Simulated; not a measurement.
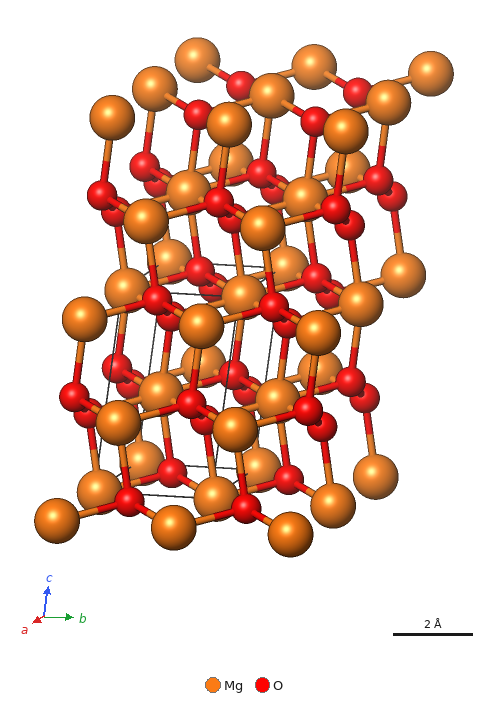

*The input geometry (ball-and-stick view of the cell of the calculation, set on other vectors, repeated 2 × 2 × 2, seen slightly off an axis).*

MgO$_{2}$: single-point calculation

MgO$_{2}$ (P2/c, 6 atoms in the cell), computed with DFT LDA, scalar-relativistic, plane waves, PAW, PAW set soft_1, no spin polarisation.

The structure derives from a Materials Project entry. Figures and captions count atoms from 1; the log counts them from 0 in places.

The program's output:
```
Warning: [file] the record states the generating functional pbe (its physics header spells it `PBE`), which answers neither for hamiltonian.xc's functional nor for the lda family's — results may be inconsistent (PPs are generated against a specific XC)
Warning: [file] the record states the generating functional pbe (its physics header spells it `PBE`), which answers neither for hamiltonian.xc's functional nor for the lda family's — results may be inconsistent (PPs are generated against a specific XC)
Engine: dft, aarch64-unknown-linux-gnu
Pseudopotentials: kind: paw
Pseudopotential: Mg, paw, valence charge 10, recommended cutoff 420 eV (normal), [file]
Pseudopotential: O, paw, valence charge 6, recommended cutoff 420 eV (normal), [file]
Functional definition: SPW92
  exchange = slater_x
  correlation = pw_c
Crystal: 6 atoms, lattice volume = 57.630 Å³
Basis set: ecut = 520 eV, 1545 PW (Γ)
Bands: 28, of which v1, the nominal top of the filled ones, is band 22 counted from 1 (21 counted from 0)
Symmetry: 4 space group operations
Space group: P2/c (ITA 13), of the structure as read, at distance tolerance 3.9e-5 Å
k-points: 100 of 288
Non-local potential: Mg, projectors of the file, l = 0: 3, l = 1: 2, l = 2: 1
Non-local potential: O, projectors of the file, l = 0: 2, l = 1: 2, l = 2: 1
PAW form: soft (Blöchl's): semilocal exchange-correlation on the pseudo side does not see the compensation charge
PAW frozen core: Mg, regenerated for the run's functional, and the local potential with it (the file was generated under x = pbe(κ = 0.804, μ = 0.2195149727645171), c = pbe(β = 0.06672455060314922))
PAW frozen core: O, regenerated for the run's functional, and the local potential with it (the file was generated under x = pbe(κ = 0.804, μ = 0.2195149727645171), c = pbe(β = 0.06672455060314922))
PAW one-centre angular grid: Mg, 110 points (default); XC on 64 Gauss nodes
PAW one-centre angular grid: O, 110 points (default); XC on 64 Gauss nodes
Initial density: superposition of atomic densities (chi_scale 0.1, normalization cell, long waves kept (reshape's long-wave potential 0.01 eV rms))
Initial wavefunctions: pseudopotential atomic-orbital guess
Functional: x = slater, c = lda
SCF iter   1: F=—  HF=-6027.298793 eV  |F-HF|=—  |Δ(HF+E_count)|=         —  Δρ=1.39e-1  dr2=7.25e0  ethr=3.10e-3  ⟨swp⟩=6.1  Hψ=13553  notcnv=0
preconditioner: auto → none  [insulator: Δε(μ)=3.187 eV  Ē_g=15.403 eV  σ=0.050 eV  W_gap=1.00  n_scr=14 (ndim 8)  ℏωp=25.9 eV  f_vac=0.000  D(μ)=0.00/eV (n_scr^D=0)  ε∞_Penn≈3.8]
SCF iter   2: F=—  HF=-6024.443783 eV  |F-HF|=—  |Δ(HF+E_count)|=    2.86e0  Δρ=5.39e-2  dr2=6.45e-1  ethr=3.10e-3  ⟨swp⟩=3.4  Hψ=6493  notcnv=0  defer=184
SCF iter   3: F=—  HF=-6024.253199 eV  |F-HF|=—  |Δ(HF+E_count)|=   1.91e-1  Δρ=1.29e-2  dr2=3.31e-2  ethr=1.47e-3  ⟨swp⟩=3.0  Hψ=4849  notcnv=0  defer=183
SCF iter   4: F=—  HF=-6024.250259 eV  |F-HF|=—  |Δ(HF+E_count)|=   2.94e-3  Δρ=1.17e-3  dr2=3.89e-4  ethr=7.53e-5  ⟨swp⟩=2.0  Hψ=6186  notcnv=0  defer=184
SCF iter   5: F=—  HF=-6024.250452 eV  |F-HF|=—  |Δ(HF+E_count)|=   1.93e-4  Δρ=2.57e-4  dr2=1.27e-5  ethr=8.84e-7  ⟨swp⟩=2.0  Hψ=3861  notcnv=0  defer=184
SCF iter   6: F=—  HF=-6024.250470 eV  |F-HF|=—  |Δ(HF+E_count)|=   1.79e-5  Δρ=4.72e-5  dr2=7.12e-7  ethr=2.89e-8  ⟨swp⟩=2.0  Hψ=4531  notcnv=0  defer=184
SCF iter   7: F=-6024.250470 eV  HF=-6024.250470 eV  |F-HF|=4.47e-10  |Δ(HF+E_count)|=  7.68e-10  Δρ=4.62e-6  dr2=4.69e-9  ethr=2.27e-10  ⟨swp⟩=15.2  Hψ=22943  notcnv=0
SCF 1 converged in 7 iterations: F = -6024.250470 eV  dr2 = 4.69e-9
  greatest PAW one-centre occupation: 1.000 electrons in one spin orbital (limit 2), on the Mg atom at site 1 (counted from 0), in its partial waves of l = 1
SCF converged after 7 iterations
Free energy (F): -6024.250470 eV
Harris-Foulkes:  -6024.250470 eV  (|F-HF|=4.47e-10)
Internal energy: -6024.250470 eV  (E = F + TS)
E sigma→0 (E₀):  -6024.250470 eV
Fermi energy:    8.390868 eV
--- Per-component energies (eV) ---
  E_band       = -683.316754
  E_kinetic    = 815.670460
  E_local      = -4338.936824  (includes V_loc(G=0)·N_el)
  E_nonlocal   = 609.491545
  E_hartree    = 1462.165018
  E_xc         = -335.654455
  E_vxc        = -432.329460  (∫ρ·V_xc dr)
  E_paw        = -1164.085005  (= ΣΔE_a)
  E_vpaw       = -261.546211  (= ΣTr[D̂ρ^β])
  E_aug_tail   = 0.000834  (compensation charges beyond the density's cutoff)
  E_ewald      = -3073.590688
  E_core_change = 0.688645  (= ΣΔE_core)
  E_smearing   = -0.000000  (= −TS)
  E_closure    = 0.000000  (closes the sum)
  Σ components = -6024.250470   (vs F -6024.250470, Δ=0.00e0)
--- Forces (eV/Å), atoms counted from 1 ---
  atom   1  Mg    -0.22214405     0.38476477    -0.00000000
  atom   2  Mg     0.22214405    -0.38476477     0.00000000
  atom   3  O     -0.06942209     0.29450574    -0.05422863
  atom   4  O      0.22033841    -0.20737416    -0.05422863
  atom   5  O     -0.22033841     0.20737416     0.05422863
  atom   6  O      0.06942209    -0.29450574     0.05422863
  max |Σ_I F_I| component: 1.39e-17 eV/Å
--- Stress (GPa, compression-positive) ---
       -0.146670       0.942419       0.409113
        0.942419      -1.234882       0.236201
        0.409113       0.236201       0.640230
  P = ⅓ Tr σ = -0.2471 GPa (-2.471 kbar)
--- Band table (eV; the first three rows and the last of 100) ---
  k-point 0: bands = ["-65.5720", "-65.5676", "-33.0454", "-33.0190", "-33.0131", "-32.9962", "-32.9918", "-32.9867", "-14.8282", "-14.0916", "-8.0602", "-7.1938", "-1.3609", "0.5606", "1.0521", "2.3396", "3.2565", "3.4296", "4.7510", "6.1833", "6.2300", "6.8016", "10.8909", "11.5480", "12.2927", "14.7599", "17.8389", "19.3514"]
  k-point 1: bands = ["-65.5717", "-65.5679", "-33.0421", "-33.0187", "-33.0135", "-32.9978", "-32.9931", "-32.9872", "-14.7787", "-14.1402", "-8.0209", "-7.2748", "-1.2241", "0.3572", "1.2855", "2.3897", "3.1983", "3.2477", "4.7977", "6.0996", "6.2421", "6.7703", "10.9785", "11.6418", "12.4673", "14.7574", "17.7626", "18.9992"]
  k-point 2: bands = ["-65.5709", "-65.5687", "-33.0329", "-33.0181", "-33.0145", "-33.0063", "-32.9925", "-32.9887", "-14.6432", "-14.2740", "-7.9013", "-7.4752", "-0.8704", "0.0010", "1.7076", "2.5016", "2.8315", "3.0306", "4.9906", "5.7638", "6.3799", "6.6770", "11.2083", "11.6621", "13.0821", "14.5562", "17.7712", "18.5407"]
  k-point 99: bands = ["-65.5690", "-65.5668", "-33.0274", "-33.0266", "-33.0244", "-33.0166", "-33.0107", "-33.0021", "-14.0888", "-14.0752", "-8.3594", "-7.8201", "0.1675", "0.5006", "1.4393", "1.6119", "2.0519", "2.1655", "4.5758", "5.0378", "6.2069", "6.6461", "10.8027", "11.3304", "15.8648", "16.1526", "16.7004", "18.2218"]
```

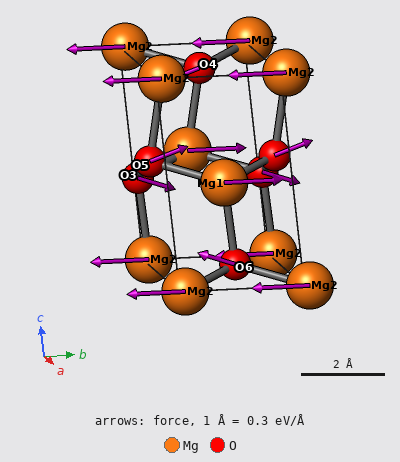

*Forces on the atoms as pink arrows (ball-and-stick view of the cell of the calculation, set on other vectors, seen slightly off an axis; atoms are numbered from 1 in the order of the input).*

The largest act on Mg1, Mg2 (0.44 eV/Å); all 4 O atoms (0.31 eV/Å). The geometry is not a stationary point of this energy.

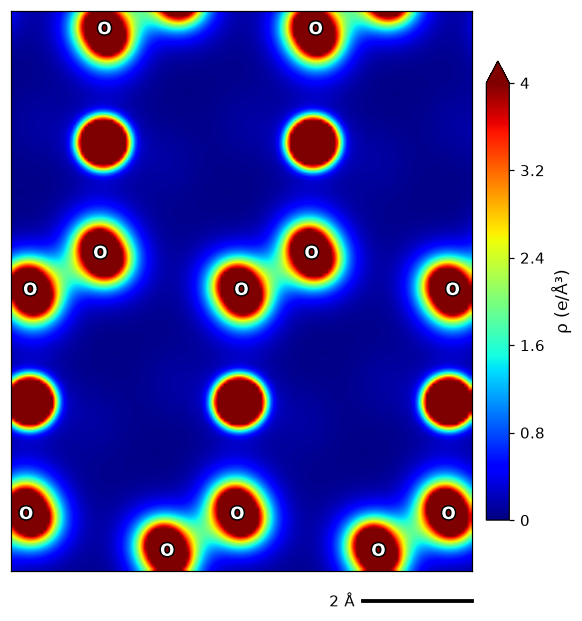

*Valence electron density on the (010) plane of the conventional cell.*

The section cuts through O sites. O–O (1.45 Å): the density is about 1.9 e/Å³ at the midpoint. Away from the nuclei the density in this plane falls to 0.03 e/Å³ at its lowest. Core electrons are frozen (PAW), so the fields are smoothed inside the atomic spheres.

This output came from the following input.

Input file:
```yaml
crystal:
  lattice:
    - [-1.55815641, 2.6988060683, 0.0]
    - [1.55815641, 0.8996020228, 3.4261513666]
    - [3.1163128201, 1.7992040456, -3.4261513666]
  atoms:
    - { symbol: Mg, position: [0.4535348316, 0.5, 0.5] }
    - { symbol: Mg, position: [0.0464651684, 0.0, 0.0] }
    - { symbol: O, position: [-0.0448057133, 0.8588665613, 0.5705667193] }
    - { symbol: O, position: [0.5448057133, 0.3588665613, 0.0705667193] }
    - { symbol: O, position: [-0.0448057133, 0.1411334387, 0.4294332807] }
    - { symbol: O, position: [0.5448057133, 0.6411334387, 0.9294332807] }
basis:
  ecutwfc: 520.0
kpoints:
  mp_grid: { grid: [8, 6, 6] }
hamiltonian:
  xc: lda
  pseudopotentials: { kind: paw, paw: { folder: soft_1 } }
scf:
  occupations: { method: gaussian, width: 0.05 }
output:
  forces: true
  stress: true
  eigenvalues: true
  write_density: true
  write_potential: true
  elf: true
  volumetric_format: npy
```

Run as:
```bash
dft run input.yaml --threads 2 --pin off --max-ram 4096MiB --backend cpu --events-out ev --progress --plain --runs-dir out
```

Key numbers:

| quantity | value |
| --- | --- |
| outcome | converged |
| space group (tolerance 0.01 Å) | P2/c (13) |
| electrons treated | 44 |
| free energy | −6024.2505 eV |
| Fermi energy | 8.391 eV |
| gap on the k-point mesh | 2.57 eV |
| pressure | −0.25 GPa |
| largest force (length of the vector) | 0.444 eV/Å |
| hardware | 2 threads of Arm Neoverse N1, 98 GiB of memory available, shared host |
| wall time | 14 s (CPU time 26 s) |
| peak memory | 0.42 GiB |

Warnings of the run: the PAW datasets were made with another functional.
